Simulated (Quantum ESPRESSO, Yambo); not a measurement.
# Beyond one shot: BAs (F-43m), part 2 of 2

How far does self-consistency move the gap of BAs (F-43m)?

Quantum ESPRESSO 7.5 and Yambo 5.3.0; PBE and many-body steps on it, plane waves. Known limits of the many-body steps: not at the basis limit; no spin-orbit coupling; coarse k mesh.

So far. Step 4 (G0W0): The gap on the mesh goes from 1.45 eV to 1.98 eV, a correction of +0.53 eV. Step 5 (evGW0, cycle 1): Against G0W0 in Yambo (4×4×4 mesh, 126 bands, screening to 210.9 eV, Godby-Needs plasmon pole), the gap moves by +0.055 eV.

### Step 6. evGW0, cycle 2

Level of this step: evGW0 on PBE, plane waves, norm-conserving pseudopotentials (Yambo).

The corrected levels of the last cycle go back in.

Contents of gw3.in:

```
HF_and_locXC
gw0
dyson
ppa
em1d
rim_cut
RandQpts= 1000000
RandGvec= 1 RL
EXXRLvcs= 100 Ry
VXCRLvcs= 400 Ry
Chimod= "HARTREE"
% BndsRnXp
 1 | 126 |
%
NGsBlkXp= 15.5 Ry
% LongDrXp
 1 | 1 | 1 |
%
% GbndRnge
 1 | 126 |
%
DysSolver= "n"
ExtendOut
PPAPntXp= 27.21138 eV
% QPkrange
 1 | 8 | 10 | 17 |
%
GfnQPdb= "E < ./gw2_fix/ndb.QP"
```

Launch:

```console
$ OMP_NUM_THREADS=1 mpirun -n 4 yambo -F gw3.in -J gw3,gw1_W -C gw3 > gw3.log
```

What it wrote:

```text
 Yambo, version 5.3.0

 [02] CORE Variables Setup
 =========================

  [... cell, symmetries and grids as in the set-up ...]

  [02.05] Energies & Occupations
  ==============================

  [X] === General ===
  [X] Electronic Temperature                        :  0.000000  0.000000 [eV K]
  [X] Bosonic    Temperature                        :  0.000000  0.000000 [eV K]
  [X] Finite Temperature mode                       : no
  [X] El. density                                   :  0.95404E+24 [cm-3]
[...]
Sx RL components                                 :  3143

   QP @ state[ 1 ] K range                          :   1   8
   QP @ state[ 1 ] b range                          :  10  17
   GF energies kind                                 : Perdew, Burke & Ernzerhof(X)+Perdew, Burke & Ernzerhof(C)+ E < ./gw1/ndb.QP + @E Fit+ E < ./gw2_fix/
   GF WF`s kind                                     : Perdew, Burke & Ernzerhof(X)+Perdew, Burke & Ernzerhof(C)
   Xs energies kind                                 : Perdew, Burke & Ernzerhof(X)+Perdew, Burke & Ernzerhof(C)
   Xs WF`s kind                                     : Perdew, Burke & Ernzerhof(X)+Perdew, Burke & Ernzerhof(C)

 [13] Game Over & Game summary
```

This step gave:

* quasiparticle gap on the mesh: 2.038 eV
* gap of the density functional on the mesh: 1.451 eV
* k of the valence top: 0, 0, 0
* k of the conduction bottom: 0, -0.5, -0.5
* least direct quasiparticle gap on the computed points: 4.228 eV

Against the cycle before, the gap moves by +0.005 eV.

The program's own table gives 2.141 eV, which is too large where the input levels are shifted: this version takes Σc at the unshifted level E₀, yet steps from the shifted one. The value above is the Newton step from E₀, E₀ + Z(Σc + Σx − Vxc), rebuilt from the printed columns.

### Step 7. evGW, cycle 1

This step: evGW on PBE, plane waves, norm-conserving pseudopotentials.

gw4.in, as its differences from gw3.in of step 6:

```diff
@@ -27,2 +27,3 @@
 %
-GfnQPdb= "E < ./gw2_fix/ndb.QP"
+GfnQPdb= "E < ./gw1/ndb.QP"
+XfnQPdb= "E < ./gw1/ndb.QP"
```

Launch:

```console
$ OMP_NUM_THREADS=1 mpirun -n 4 yambo -F gw4.in -J gw4 -C gw4 > gw4.log
```

What it wrote:

```text
 Yambo, version 5.3.0

 [02] CORE Variables Setup
 =========================

  [... cell, symmetries and grids as in the set-up ...]

  [02.05] Energies & Occupations
  ==============================

  [X] === General ===
  [X] Electronic Temperature                        :  0.000000  0.000000 [eV K]
  [X] Bosonic    Temperature                        :  0.000000  0.000000 [eV K]
  [X] Finite Temperature mode                       : no
  [X] El. density                                   :  0.95404E+24 [cm-3]
[...]
Sx RL components                                 :  3143

   QP @ state[ 1 ] K range                          :   1   8
   QP @ state[ 1 ] b range                          :  10  17
   GF energies kind                                 : Perdew, Burke & Ernzerhof(X)+Perdew, Burke & Ernzerhof(C)+ E < ./gw1/ndb.QP + @E Fit
   GF WF`s kind                                     : Perdew, Burke & Ernzerhof(X)+Perdew, Burke & Ernzerhof(C)
   Xs energies kind                                 : Perdew, Burke & Ernzerhof(X)+Perdew, Burke & Ernzerhof(C)
   Xs WF`s kind                                     : Perdew, Burke & Ernzerhof(X)+Perdew, Burke & Ernzerhof(C)

 [15] Game Over & Game summary
```

This step gave:

```yaml
quasiparticle_gap_on_the_mesh: 2.110 eV
gap_of_the_density_functional_on_the_mesh: 1.451 eV
k_of_the_valence_top: 0, 0, 0
k_of_the_conduction_bottom: 0, -0.5, -0.5
least_direct_quasiparticle_gap_on_the_computed_points: 4.300 eV
```

Against G0W0 in Yambo (4×4×4 mesh, 126 bands, screening to 210.9 eV, Godby-Needs plasmon pole), the gap moves by +0.133 eV.

The program's own table gives 2.199 eV, which is too large where the input levels are shifted: this version takes Σc at the unshifted level E₀, yet steps from the shifted one. The value above is the Newton step from E₀, E₀ + Z(Σc + Σx − Vxc), rebuilt from the printed columns.

### Step 8. evGW, cycle 2

gw5.in, as its differences from gw4.in of step 7:

```diff
@@ -27,3 +27,3 @@
 %
-GfnQPdb= "E < ./gw1/ndb.QP"
-XfnQPdb= "E < ./gw1/ndb.QP"
+GfnQPdb= "E < ./gw4_fix/ndb.QP"
+XfnQPdb= "E < ./gw4_fix/ndb.QP"
```

Launch:

```console
$ OMP_NUM_THREADS=1 mpirun -n 4 yambo -F gw5.in -J gw5 -C gw5 > gw5.log
```

What it wrote:

```text
 Yambo, version 5.3.0

 [02] CORE Variables Setup
 =========================

  [... cell, symmetries and grids as in the set-up ...]

  [02.05] Energies & Occupations
  ==============================

  [X] === General ===
  [X] Electronic Temperature                        :  0.000000  0.000000 [eV K]
  [X] Bosonic    Temperature                        :  0.000000  0.000000 [eV K]
  [X] Finite Temperature mode                       : no
  [X] El. density                                   :  0.95404E+24 [cm-3]
[...]
Sx RL components                                 :  3143

   QP @ state[ 1 ] K range                          :   1   8
   QP @ state[ 1 ] b range                          :  10  17
   GF energies kind                                 : Perdew, Burke & Ernzerhof(X)+Perdew, Burke & Ernzerhof(C)+ E < ./gw1/ndb.QP + @E Fit+ E < ./gw4_fix/
   GF WF`s kind                                     : Perdew, Burke & Ernzerhof(X)+Perdew, Burke & Ernzerhof(C)
   Xs energies kind                                 : Perdew, Burke & Ernzerhof(X)+Perdew, Burke & Ernzerhof(C)
   Xs WF`s kind                                     : Perdew, Burke & Ernzerhof(X)+Perdew, Burke & Ernzerhof(C)

 [15] Game Over & Game summary
```

This step gave:

| Quantity | Value |
| --- | --- |
| quasiparticle gap on the mesh | 2.143 eV |
| gap of the density functional on the mesh | 1.451 eV |
| k of the valence top | 0, 0, 0 |
| k of the conduction bottom | 0, -0.5, -0.5 |
| least direct quasiparticle gap on the computed points | 4.342 eV |

Against the cycle before, the gap moves by +0.033 eV.

The program's own table gives 2.252 eV, which is too large where the input levels are shifted: this version takes Σc at the unshifted level E₀, yet steps from the shifted one. The value above is the Newton step from E₀, E₀ + Z(Σc + Σx − Vxc), rebuilt from the printed columns.

### Step 9. evGW, cycle 3

gw6.in, as its differences from gw5.in of step 8:

```diff
@@ -27,3 +27,3 @@
 %
-GfnQPdb= "E < ./gw4_fix/ndb.QP"
-XfnQPdb= "E < ./gw4_fix/ndb.QP"
+GfnQPdb= "E < ./gw5_fix/ndb.QP"
+XfnQPdb= "E < ./gw5_fix/ndb.QP"
```

Launch:

```console
$ OMP_NUM_THREADS=1 mpirun -n 4 yambo -F gw6.in -J gw6 -C gw6 > gw6.log
```

What it wrote:

```text
 Yambo, version 5.3.0

 [02] CORE Variables Setup
 =========================

  [... cell, symmetries and grids as in the set-up ...]

  [02.05] Energies & Occupations
  ==============================

  [X] === General ===
  [X] Electronic Temperature                        :  0.000000  0.000000 [eV K]
  [X] Bosonic    Temperature                        :  0.000000  0.000000 [eV K]
  [X] Finite Temperature mode                       : no
  [X] El. density                                   :  0.95404E+24 [cm-3]
[...]
Sx RL components                                 :  3143

   QP @ state[ 1 ] K range                          :   1   8
   QP @ state[ 1 ] b range                          :  10  17
   GF energies kind                                 : Perdew, Burke & Ernzerhof(X)+Perdew, Burke & Ernzerhof(C)+ E < ./gw1/ndb.QP + @E Fit+ E < ./gw4_fix/
   GF WF`s kind                                     : Perdew, Burke & Ernzerhof(X)+Perdew, Burke & Ernzerhof(C)
   Xs energies kind                                 : Perdew, Burke & Ernzerhof(X)+Perdew, Burke & Ernzerhof(C)
   Xs WF`s kind                                     : Perdew, Burke & Ernzerhof(X)+Perdew, Burke & Ernzerhof(C)

 [15] Game Over & Game summary
```

Numbers from this step:

```
quasiparticle gap on the mesh                         : 2.152 eV
gap of the density functional on the mesh             : 1.451 eV
k of the valence top                                  : 0, 0, 0
k of the conduction bottom                            : 0, -0.5, -0.5
least direct quasiparticle gap on the computed points : 4.354 eV
```

Against the cycle before, the gap moves by +0.009 eV.

The program's own table gives 2.266 eV, which is too large where the input levels are shifted: this version takes Σc at the unshifted level E₀, yet steps from the shifted one. The value above is the Newton step from E₀, E₀ + Z(Σc + Σx − Vxc), rebuilt from the printed columns.

### Step 10. Side by side

```
           run   mesh  bands  screening cutoff (eV)  DFT gap (eV)  gap on the mesh (eV)  direct (eV)
          G0W0  4×4×4    126                  210.9         1.451                 1.977        4.129
evGW0, cycle 1  4×4×4    126                  210.9         1.451                 2.032        4.217
evGW0, cycle 2  4×4×4    126                  210.9         1.451                 2.038        4.228
 evGW, cycle 1  4×4×4    126                  210.9         1.451                 2.110        4.300
 evGW, cycle 2  4×4×4    126                  210.9         1.451                 2.143        4.342
 evGW, cycle 3  4×4×4    126                  210.9         1.451                 2.152        4.354
```

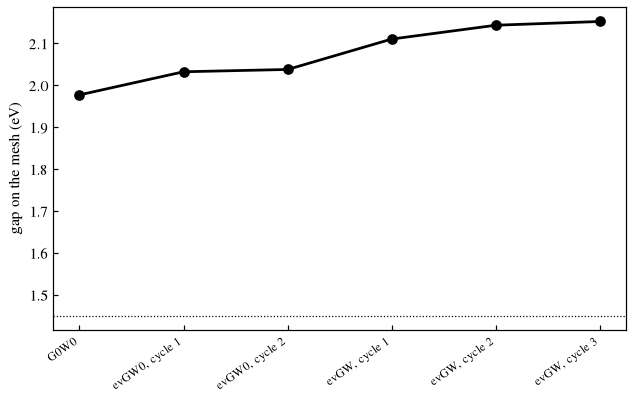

The gap through the cycles; the dotted line is the starting gap.

### Step 11. What came out

| Item | Value |
| --- | --- |
| G0W0 | 1.977 eV |
| evGW0, cycle 1 | 2.032 eV |
| evGW0, cycle 2 | 2.038 eV |
| evGW, cycle 1 | 2.110 eV |
| evGW, cycle 2 | 2.143 eV |
| evGW, cycle 3 | 2.152 eV |
| known limits | not at the basis limit; no spin-orbit coupling; coarse k mesh |

In words: evGW0 ends at 2.04 eV, +0.06 eV from G0W0, after 2 cycles; the last moved the gap by 0.005 eV. evGW ends at 2.15 eV, +0.18 eV from G0W0, after 3 cycles; the last moved the gap by 0.009 eV. Against experiment, by evGW, cycle 3: the gap of 2.15 eV lies +0.33 eV from the measured 1.82 eV (indirect, 300 K, 2019); the direct gap of 4.35 eV lies +0.23 eV from the measured 4.12 eV (direct, 300 K, 2019); the gap of 2.15 eV lies +0.13 eV from the measured 2.02 eV (indirect, 300 K, 2019). An exciton line or allowed optical edge lies below the quasiparticle gap by the binding energy; a forbidden edge can push the onset above it. These are gaps on the mesh, at modest bands and cutoff. The calculation has static nuclei and no excitons; a measured gap holds zero-point and thermal motion, which mostly lowers it. Bands and cutoff are finite, so the gap is not at the basis limit. The miss can reach some tenths of an eV and take either sign; the mesh is an error of its own. A denser mesh or path gives a starting gap of 1.21 eV: the GW mesh misses a band edge, so its gaps are not the fundamental one. The 4×4×4 mesh is coarse for this cell, which bears on the long-range parts of exchange and screening. The many-body steps are scalar-relativistic: spin-orbit coupling is not in them.

[Paths, hosts, dates, memory and timing lines, banners, echoed tables and standing remarks are left out of the program output.]

[Logs are printed without paths, hosts, clocks, repeated set-up lines and the standing remarks that a program may print on its own settings, such as how far it seeks lower states.]

[Runs of the session that timed out or met a known fault of the program may be left out.]

[Hosts, paths, dates, database ids (printed as entryN), source tags and the programs' standing remarks are cut or masked in the printed files.]
